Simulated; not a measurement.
# AlCF (singlet): correlated methods under varied settings at a displaced geometry (v2)

Aim: run AlCF (singlet) at one geometry under a spread of methods and options, and see what each costs and gives.

The runs use an electronic-structure code, Gaussian basis; the settings change from run to run.

30 further runs of the same task are left out: 6 for a known fault of the program, 11 that didn't finish, 13 set aside as unsound or not needed. Runs told in other sessions of the task aren't counted.

**1. What is computed**

The geometry is a PBE0/def2-TZVP stationary point (not a proven minimum) with its atoms shifted at random (size 0.100 Å).

3 atoms, charge 0, spin multiplicity 1.

Atoms are counted from 1 here; the program's logs count them from 0.

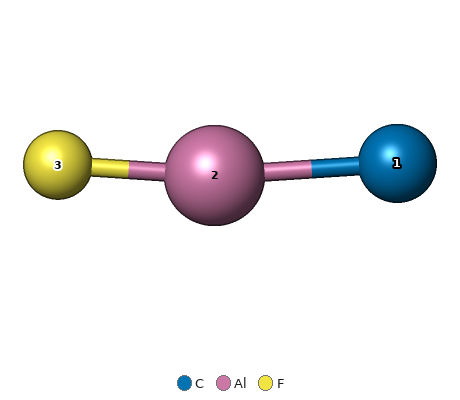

The structure; carbon blue, aluminium pink, fluorine yellow; atoms are numbered from 1 in the order of the file.

**2. HF/6-31G***

Input file in.yaml:

```yaml
crystal:
  periodic: [false, false, false]
  atoms:
    - {symbol: C, position_ang: [0.084376, 0.005225, 1.833498]}
    - {symbol: Al, position_ang: [-0.080498, 0.013599, -0.090809]}
    - {symbol: F, position_ang: [-0.003878, -0.018825, -1.742689]}
basis:
  gaussian: {orbitals: "6-31G*"}
magnetization: {spin_polarized: true, initial_magnetization: 0}
hamiltonian: {xc: hf}
output: {forces: true, orbitals: {seedname: orbitals}}
```

Launch:

```bash
dft run in.yaml --threads 1 --pin off --events-out ev --progress --plain --max-ram 2393MiB
```

The program printed (excerpt; [...] marks lines left out):

```text
Functional definition: HF
  name "HF"
  cite "Fock, Z. Phys. 61, 126 (1930) doi:10.1007/BF01340294"
  parent pbe
[...]
432 factors; integrals over basis functions are off by at most 9.5e-4 eV
[...]
mean field -10315.24760015 eV, -379.0783573795 hartree, gradient 9.3e-9 eV, S^2 1.349199; 12 other end points of the search recorded, 0 dependent functions left out
[...]
reference -10315.24760015 eV, -379.0783573795 hartree; 14, 14 occupied and 35, 35 virtual orbitals, 432 factors
Total energy: -10315.24760015 eV, -379.0783573795 hartree
Atom 0 at     0.084376     0.005225     1.833498 Å, force     0.424588    -0.071488     0.500563 eV/Å
Atom 1 at    -0.080498     0.013599    -0.090809 Å, force    -0.842199     0.140786    -1.083505 eV/Å
Atom 2 at    -0.003878    -0.018825    -1.742689 Å, force     0.417611    -0.069298     0.582942 eV/Å
Dipole moment:     0.113384    -0.023009    -0.215992 e Å
```

It took 3 s on 1 thread of Arm Neoverse V2, shared host.

From the report: ⟨S²⟩ of the determinant 1.349 (pure singlet: 0.00). The determinant of HF (⟨S²⟩ 1.35) is far from a pure spin state, so its energy mixes those of several spin states; that is harmless only where they are near-degenerate.

**3. BCCD on RHF/cc-pVDZ**

Input file in.yaml:

```yaml
crystal:
  periodic: [false, false, false]
  atoms:
    - {symbol: C, position_ang: [0.084376, 0.005225, 1.833498]}
    - {symbol: Al, position_ang: [-0.080498, 0.013599, -0.090809]}
    - {symbol: F, position_ang: [-0.003878, -0.018825, -1.742689]}
basis:
  gaussian: {orbitals: cc-pVDZ, point_charges: [{charge: -0.50, position_ang: [3.988, 0.219, 0.217]}]}
magnetization: {spin_polarized: false}
correlation: {method: bccd, electrons: outside_noble_gas}
```

Same command.

The program printed (excerpt; [...] marks lines left out):

```text
Functional definition: HF
  name "HF"
  cite "Fock, Z. Phys. 61, 126 (1930) doi:10.1007/BF01340294"
  parent pbe
[...]
442 factors; integrals over basis functions are off by at most 6.7e-4 eV
[...]
mean field -10314.75501237 eV, -379.0602551126 hartree, gradient 7.9e-6 eV, S^2 0.000000; 8 other end points of the search recorded, 0 dependent functions left out; unrestricted orbitals would lower it
[...]
determinant -10314.75501237 eV, -379.0602551126 hartree, with singles and doubles -10324.88145389 eV, -379.4323949743 hartree
determinant -10314.62251853 eV, -379.0553860537 hartree, with singles and doubles -10324.73982942 eV, -379.4271903713 hartree
determinant -10314.75501237 eV, -379.0602551126 hartree, with singles and doubles -10324.88929445 eV, -379.4326831097 hartree
determinant -10314.62251853 eV, -379.0553860537 hartree, with singles and doubles -10324.75151948 eV, -379.4276199728 hartree
unrestricted determinant -10316.09157826 eV, -379.1093730032 hartree, S^2 1.3443
7 core orbitals not correlated: weight in the atoms' cores, before any rotation towards them, 1.000 or more for the frozen orbitals, at most 0.000 for the correlated occupied ones
reference -10314.75501237 eV, -379.0602551126 hartree; 7, 7 occupied and 32, 32 virtual orbitals, 442 factors
second order -9.38542458 eV of doubles, -0.00000000 eV of singles
cycle   1  -10.08634732 eV  change    4.8e-2 eV  update   2.0e-2
[...]
cycle  23  -10.09124793 eV  change   -1.7e-5 eV  update   6.7e-6
Total energy: -10324.84626030 eV, -379.4311016339 hartree
```

It took 4.3 s on 1 thread of Arm Neoverse V2, shared host.

From the report: correlation -10.0912 eV; largest double amplitude 0.10.

**4. BCCD on RHF/6-31++G****

Input file in.yaml:

```yaml
crystal:
  periodic: [false, false, false]
  atoms:
    - {symbol: C, position_ang: [0.084376, 0.005225, 1.833498]}
    - {symbol: Al, position_ang: [-0.080498, 0.013599, -0.090809]}
    - {symbol: F, position_ang: [-0.003878, -0.018825, -1.742689]}
basis:
  gaussian: {orbitals: "6-31++G**"}
magnetization: {spin_polarized: false}
correlation: {method: bccd, electrons: outside_noble_gas, diis_vectors: 2}
accuracy: high
output: {forces: true}
```

Same command.

The program printed (excerpt; [...] marks lines left out):

```text
Functional definition: HF
  name "HF"
  cite "Fock, Z. Phys. 61, 126 (1930) doi:10.1007/BF01340294"
  parent pbe
[...]
1032 factors; integrals over basis functions are off by at most 3.1e-9 eV
[...]
mean field -10314.35398634 eV, -379.0455176779 hartree, gradient 1.5e-8 eV, S^2 0.000000; 9 other end points of the search recorded, 0 dependent functions left out; unrestricted orbitals would lower it
[...]
determinant -10314.35398634 eV, -379.0455176779 hartree, with singles and doubles -10324.18073573 eV, -379.4066440572 hartree
determinant -10314.34869743 eV, -379.0453233140 hartree, with singles and doubles -10324.17900944 eV, -379.4065806172 hartree
determinant -10314.35398634 eV, -379.0455176779 hartree, with singles and doubles -10324.19030966 eV, -379.4069958926 hartree
determinant -10314.34869743 eV, -379.0453233140 hartree, with singles and doubles -10324.18824945 eV, -379.4069201812 hartree
unrestricted determinant -10315.65161143 eV, -379.0932045203 hartree, S^2 1.3240
7 core orbitals not correlated: weight in the atoms' cores, before any rotation towards them, 1.000 or more for the frozen orbitals, at most 0.000 for the correlated occupied ones
reference -10314.35398634 eV, -379.0455176779 hartree; 7, 7 occupied and 47, 47 virtual orbitals, 1032 factors
second order -9.16376764 eV of doubles, -0.00000000 eV of singles
cycle   1  -9.78053918 eV  change    5.6e-2 eV  update   2.2e-2
[...]
cycle  48  -9.78154142 eV  change   6.0e-10 eV  update   1.6e-9
[...]
Total energy: -10324.13552777 eV, -379.4049826950 hartree
Atom 0 at     0.084376     0.005225     1.833498 Å, force     0.025264    -0.001304     0.293035 eV/Å
Atom 1 at    -0.080498     0.013599    -0.090809 Å, force    -0.043748     0.009082     0.101551 eV/Å
Atom 2 at    -0.003878    -0.018825    -1.742689 Å, force     0.018484    -0.007778    -0.394586 eV/Å
Dipole moment:    -0.033569     0.003229    -0.255803 e Å
```

It took 22 s on 1 thread of Arm Neoverse V2, shared host; peak memory 0.3 GiB.

From the report: correlation -9.7815 eV; largest double amplitude 0.09.

**5. The runs in one table**

| level | correlated | functions | energy (eV) | time |
| --- | --- | --- | --- | --- |
| HF/6-31G* |  | 49 | -10315.2476 | 3 s |
| BCCD on RHF/cc-pVDZ (beside a point charge) | outside noble gas | 46 | -10324.8463 | 4.3 s |
| BCCD on RHF/6-31++G** | outside noble gas | 61 | -10324.1355 | 22 s |

**6. Outcome**

| quantity | value |
| --- | --- |
| runs | 3 |
| quickest | HF/6-31G*, 3 s |
| slowest | BCCD on RHF/6-31++G**, 22 s |

**Reading.** Total energies in different bases, with other cores or another treatment of relativity can't be set against each other. BCCD on RHF/6-31++G** took 7 times as long as HF/6-31G*; the jobs differ in more than the method.
